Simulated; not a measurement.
**Lu (hcp): relaxation for a chemical potential**

A reference phase for chemical potentials: Lu (hcp).

Calculated with an electronic-structure code; plane-wave PAW DFT, PBE; relaxation of a reference phase for chemical potentials; PAW set soft_1.

### Step 1. The starting structure

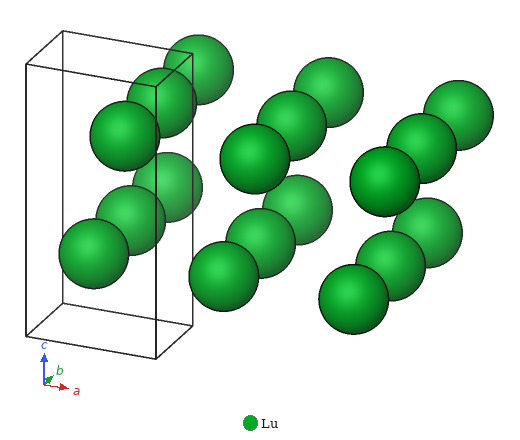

The cell as given, slightly off an axis (lutetium green). 3×3×1 cells are drawn.

### Step 2. Reference phase

Cell and atoms are relaxed together, until forces and stress fall under their thresholds.

pbe/input.yaml reads:

```yaml
crystal:
  lattice:
    - [3.5031, 0.0, 0.0]
    - [-1.75155, 3.033773592, 0.0]
    - [0.0, 0.0, 5.5509]
  atoms:
    - { symbol: Lu, position: [0.3333333333, 0.6666666667, 0.25] }
    - { symbol: Lu, position: [0.6666666667, 0.3333333333, 0.75] }
basis:
  ecutwfc: 420
  xc_grid: 2
hamiltonian:
  xc: pbe
  pseudopotentials: { kind: paw, paw: { folder: soft_1 } }
kpoints:
  mp_grid: { grid: [13, 13, 7] }
scf:
  occupations: { method: fermi_dirac, width: 0.05 }
  max_iter: 150
output:
  forces: true
  stress: true
relax:
  f_tol: 0.01
  max_steps: 60
  cell: {}
checkpoint:
  write: "../pbe.run"
  compress: false
  write_wavefunctions: false
  write_every: 100000
```

Command:

```
$ dft run input.yaml --threads 2 --pin off --max-ram 7536MiB --backend cpu --events-out ev --progress --plain --runs-dir out
```

Numbers of over 12 decimals in the logs are rounded to 6 here.

The log of the run:

```text
[... repeated set-up lines and file paths are left out, and long positions are rounded to six places ...]
band count auto-derived: 31 (N_el = 50.0; filled up to band 25; 30 by the electrons, moments and atoms)
Engine: dft, aarch64-unknown-linux-gnu
Pseudopotentials: kind: paw
Pseudopotential: Lu, paw, valence charge 25, recommended cutoff 420 eV (normal), soft_1/Lu.paw
Functional definition: PBE
  parameter kappa = 0.804
  parameter beta = 0.066725
  exchange = pbe_x(kappa = kappa, mu = beta*pi^2/3)
  correlation = pbe_c(beta = beta)
Crystal: 2 atoms, lattice volume = 58.993 Å³
Basis set: ecut = 420 eV, 1117 PW (Γ), exchange–correlation on 48×48×80 points (8 copies of the dense FFT grid, shifted against one another)
Bands: 31, of which v1, the nominal top of the filled ones, is band 25 counted from 1 (24 counted from 0)
Symmetry: 24 space group operations
Space group: P63/mmc (ITA 194), of the structure as read, at distance tolerance 3.9e-5 Å
k-points: 84 of 1183
Non-local potential: Lu, projectors of the file, l = 0: 3, l = 1: 2, l = 2: 2, l = 3: 3
PAW form: soft (Blöchl's): semilocal exchange-correlation on the pseudo side does not see the compensation charge
PAW one-centre angular grid: Lu, 590 points (default); XC on 64 Gauss nodes
Initial density: superposition of atomic densities (chi_scale 0.1, normalization cell)
Initial wavefunctions: pseudopotential atomic-orbital guess
Functional: x = pbe(κ = 0.804, μ = 0.219515), c = pbe(β = 0.066725)
SCF iter   1: F=—  HF=-29466.271502 eV  |F-HF|=—  |Δ(HF+E_count)|=         —  Δρ=1.67e-2  dr2=2.36e-1  ethr=3.10e-3  ⟨swp⟩=5.4  Hψ=11204  notcnv=0
preconditioner: auto → Kerker (q_TF=auto, 2.654 Å⁻¹)  [metal: Δε(μ)=0.009 eV  Ē_g=12.307 eV  σ=0.050 eV  W_gap=0.04  n_scr=22 (ndim 8)  ℏωp=32.8 eV  f_vac=0.000  D(μ)=3.79/eV (n_scr^D=36)]
SCF iter   2: F=—  HF=-29466.233719 eV  |F-HF|=—  |Δ(HF+E_count)|=   3.78e-2  Δρ=1.16e-2  dr2=1.15e-1  ethr=4.72e-4  ⟨swp⟩=3.0  Hψ=6147  notcnv=0  defer=50
SCF iter   3: F=—  HF=-29466.229705 eV  |F-HF|=—  |Δ(HF+E_count)|=   4.01e-3  Δρ=6.54e-3  dr2=1.35e-2  ethr=2.30e-4  ⟨swp⟩=4.0  Hψ=5902  notcnv=0  defer=50
SCF iter   4: F=—  HF=-29466.221043 eV  |F-HF|=—  |Δ(HF+E_count)|=   8.66e-3  Δρ=1.65e-3  dr2=2.06e-3  ethr=2.71e-5  ⟨swp⟩=3.1  Hψ=7702  notcnv=0  defer=48
SCF iter   5: F=—  HF=-29466.219922 eV  |F-HF|=—  |Δ(HF+E_count)|=   1.12e-3  Δρ=9.55e-4  dr2=7.13e-4  ethr=4.11e-6  ⟨swp⟩=2.0  Hψ=4049  notcnv=0  defer=48
SCF iter   6: F=—  HF=-29466.219093 eV  |F-HF|=—  |Δ(HF+E_count)|=   8.30e-4  Δρ=1.90e-4  dr2=2.27e-5  ethr=1.43e-6  ⟨swp⟩=3.5  Hψ=6393  notcnv=0  defer=48
SCF iter   7: F=—  HF=-29466.219090 eV  |F-HF|=—  |Δ(HF+E_count)|=   2.96e-6  Δρ=4.42e-5  dr2=1.23e-6  ethr=4.54e-8  ⟨swp⟩=2.7  Hψ=5155  notcnv=0  defer=48
SCF iter   8: F=-29466.219090 eV  HF=-29466.219090 eV  |F-HF|=7.09e-10  |Δ(HF+E_count)|=   2.15e-7  Δρ=1.05e-5  dr2=4.02e-8  ethr=2.00e-10  ⟨swp⟩=6.0  Hψ=17278  notcnv=0
SCF 1 converged in 8 iterations: F = -29466.219090 eV  dr2 = 4.02e-8
  greatest PAW one-centre occupation: 0.998 electrons in one spin orbital (limit 2), on the Lu atom at site 1 (counted from 0), in its partial waves of l = 0
relax step   1: F+E_penalty+E_count = -29466.21908995 eV  Δ(F+E_penalty+E_count) = +0.000e0 eV  max|allowed force component| = 2.313e-17 eV/Å  Δτ_max = 0.0000 Å  P = -0.572 GPa  Ω = 58.993 Å³  (8 SCF iters, dr2 threshold 1.00e-7 eV, accepted)
[... the SCF cycles and remarks between the steps are left out from here to the last step ...]
relax step   2: F+E_penalty+E_count = -29466.22314993 eV  Δ(F+E_penalty+E_count) = -4.060e-3 eV  max|allowed force component| = 4.163e-17 eV/Å  Δτ_max = 0.0000 Å  P = +0.052 GPa  Ω = 58.161 Å³  energy of the carried Pulay correction = +2.522e-4 eV  (6 SCF iters, dr2 threshold 2.00e-7 eV, accepted)
relax step   3: F+E_penalty+E_count = -29466.22328878 eV  Δ(F+E_penalty+E_count) = -1.389e-4 eV  max|allowed force component| = 4.857e-17 eV/Å  Δτ_max = 0.0000 Å  P = -0.005 GPa  Ω = 58.223 Å³  energy of the carried Pulay correction = +2.358e-4 eV  (5 SCF iters, dr2 threshold 5.55e-8 eV, accepted)
Initial wavefunctions: pseudopotential atomic-orbital guess (no wavefunctions were taken with the density)
iter 1 solved again at ethr=4.32e-8 eV; its pass at ethr=3.10e-3 eV (dr2=2.16e-5 eV) is discarded
SCF iter   1: F=—  HF=-29466.223074 eV  |F-HF|=—  |Δ(HF+E_count)|=         —  Δρ=1.94e-5  dr2=4.41e-8  ethr=4.32e-8  ⟨swp⟩=6.5  Hψ=25431  notcnv=0
SCF iter   2: F=—  HF=-29466.223076 eV  |F-HF|=—  |Δ(HF+E_count)|=   1.95e-6  Δρ=1.39e-5  dr2=6.10e-8  ethr=8.82e-11  ⟨swp⟩=4.2  Hψ=8145  notcnv=0
SCF iter   3: F=—  HF=-29466.223076 eV  |F-HF|=—  |Δ(HF+E_count)|=   2.10e-8  Δρ=7.92e-6  dr2=1.24e-8  ethr=8.82e-11  ⟨swp⟩=3.5  Hψ=6201  notcnv=0
SCF iter   4: F=—  HF=-29466.223076 eV  |F-HF|=—  |Δ(HF+E_count)|=   1.70e-8  Δρ=2.31e-6  dr2=1.47e-9  ethr=2.48e-11  ⟨swp⟩=2.4  Hψ=5084  notcnv=0
SCF iter   5: F=—  HF=-29466.223076 eV  |F-HF|=—  |Δ(HF+E_count)|=   1.05e-9  Δρ=8.38e-7  dr2=3.10e-10  ethr=2.95e-12  ⟨swp⟩=2.9  Hψ=5126  notcnv=0
SCF iter   6: F=—  HF=-29466.223076 eV  |F-HF|=—  |Δ(HF+E_count)|=  5.09e-11  Δρ=3.90e-7  dr2=8.08e-11  ethr=1.00e-12  ⟨swp⟩=2.5  Hψ=4448  notcnv=0
SCF iter   7: F=—  HF=-29466.223076 eV  |F-HF|=—  |Δ(HF+E_count)|=  1.82e-11  Δρ=1.17e-7  dr2=4.05e-12  ethr=1.00e-12  ⟨swp⟩=7.2  Hψ=20245  notcnv=0
SCF iter   8: F=-29466.223076 eV  HF=-29466.223076 eV  |F-HF|=0.00e0  |Δ(HF+E_count)|=  1.09e-11  Δρ=6.36e-8  dr2=1.29e-12  ethr=1.00e-12  ⟨swp⟩=7.5  Hψ=15455  notcnv=0
SCF 4 converged in 8 iterations: F = -29466.223076 eV  dr2 = 1.29e-12
relax step   4: F+E_penalty+E_count = -29466.22307558 eV  Δ(F+E_penalty+E_count) = +2.132e-4 eV  max|allowed force component| = 6.939e-17 eV/Å  Δτ_max = 0.0000 Å  P = -0.009 GPa  Ω = 58.223 Å³  stress off target by 1.71e-2 GPa  SCF on the basis re-selected at this cell (its energy is not comparable with the rows above)  (8 SCF iters)
basis re-selected at this cell: Δ(F+E_penalty+E_count) = +2.132e-4 eV, ΔP = -0.003 GPa vs the last step (what re-selecting the basis moved, of the pressure what is left beyond the Pulay correction that the steps carried, after the strain that the cell walked [...]
SCF converged after 8 iterations
Free energy (F): -29466.223076 eV
Harris-Foulkes:  -29466.223076 eV  (|F-HF|=0.00e0)
Internal energy: -29466.193632 eV  (E = F + TS)
E sigma→0 (E₀):  -29466.208354 eV
Entropy (-TS):   -0.029443 eV (-14.722 meV/atom)
Fermi energy:    13.700518 eV
--- Per-component energies (eV) ---
  E_band       = -8.649972
  E_kinetic    = 833.902237
  E_local      = -13662.990117  (includes V_loc(G=0)·N_el)
  E_nonlocal   = 1359.134913
  E_hartree    = 5702.572081
  E_xc         = -414.798721
  E_vxc        = -504.379569  (∫ρ·V_xc dr)
  E_paw        = -14837.312585  (= ΣΔE_a)
  E_vpaw       = 560.538287  (= ΣTr[D̂ρ^β])
  E_aug_tail   = -0.000030  (compensation charges beyond the density's cutoff)
  E_ewald      = -8446.701412
  E_smearing   = -0.029443  (= −TS)
  E_closure    = 0.000000  (closes the sum)
  Σ components = -29466.223076   (vs F -29466.223076, Δ=0.00e0)
--- Forces (eV/Å), atoms counted from 1 ---
  atom   1  Lu     0.00000000    -0.00000000    -0.00000000
  atom   2  Lu     0.00000000     0.00000000     0.00000000
  max |Σ_I F_I| component: 9.25e-18 eV/Å
--- Stress (GPa, compression-positive) ---
       -0.017112       0.000000       0.000000
       -0.000000      -0.017112       0.000000
        0.000000       0.000000       0.008110
  P = ⅓ Tr σ = -0.0087 GPa (-0.087 kbar)
--- Relaxed structure (3 steps of the walk, 3 accepted, 1 SCFs on fresh bases) ---
  F+E_penalty+E_count = -29466.22307558 eV   max|allowed force component| = 6.939e-17 eV/Å   (the final SCF, on the basis selected at the relaxed cell)
  cell:  # Å, volume = 58.2234 Å³
    - [3.509233, 0.0, 0]
    - [-1.754617, 3.039085, 0]
    - [0, 0, 5.459366]
  atoms:
    - { symbol: Lu, position: [0.333333, 0.666667, 0.25] }
    - { symbol: Lu, position: [0.666667, 0.333333, 0.750000] }
```

Wall time 27 s (2 threads of Arm Neoverse V2, shared host); peak memory 0.4 GiB; 39 s of CPU time.

Step by step:

```csv
step,energy less that of the first step (eV),largest force component (eV/Å),pressure (GPa),volume (Å³)
1,0.0000,0.0000,-0.57,58.99
2,-0.0041,0.0000,0.05,58.16
3,-0.0042,0.0000,-0.01,58.22
4*,-0.0040,0.0000,-0.01,58.22
```

Relaxation steps marked * repeat the geometry before them on a plane-wave basis chosen anew for their cell, so energy and pressure can jump there.

The run keeps the 24 symmetry operations that it works with, so distortions that break them were not tested.

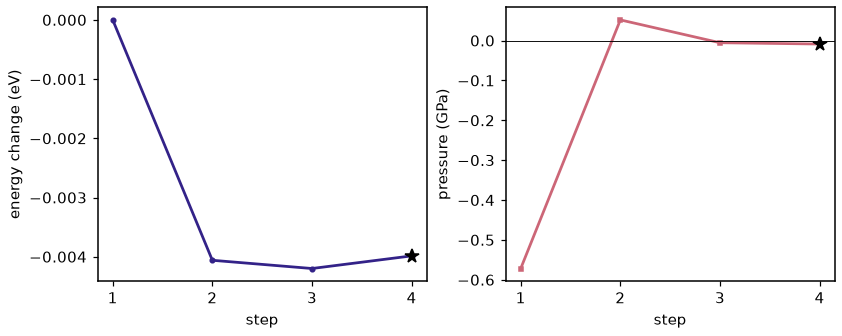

Energy and pressure along the relaxation. Stars mark steps on a basis chosen anew.

```csv
"conventional cell, symmetrised",before,after,change
a (Å),3.503,3.509,+0.2 %
b (Å),3.503,3.509,+0.2 %
c (Å),5.551,5.459,-1.6 %
volume (Å³/atom),29.50,29.11,-1.3 %
```

Final coordinates:

```
Lu
1.0
     3.50923    0.00000    0.00000
    -1.75462    3.03909    0.00000
     0.00000    0.00000    5.45937
Lu
2
Direct
  0.33333 0.66667 0.25000
  0.66667 0.33333 0.75000
```

This step gave:

| Property | Result |
| --- | --- |
| energy per atom on the program's zero | -14733.1042 eV |

The relaxation ends with a pressure of -0.01 GPa.

### Step 3. Summary of results

```
volume per atom, start and end   : 29.50 and 29.11 Å³
cell vectors at the end, lengths : 3.509, 3.509, 5.459 Å
```

What this shows: The cell shrank by 1.3 % in volume. The energy per atom is on the program's own zero and has a meaning only in differences between runs alike.

[Logs are printed without paths, hosts, clocks, repeated set-up lines and the standing remarks that a program may print on its own settings, such as how far it seeks lower states.]

[Elemental Th, Pa, Ac and Ra were run at their measured lattice, without relaxation.]

[Hosts, paths, dates, database ids (printed as entryN), source tags and the programs' standing remarks are cut or masked in the printed files.]
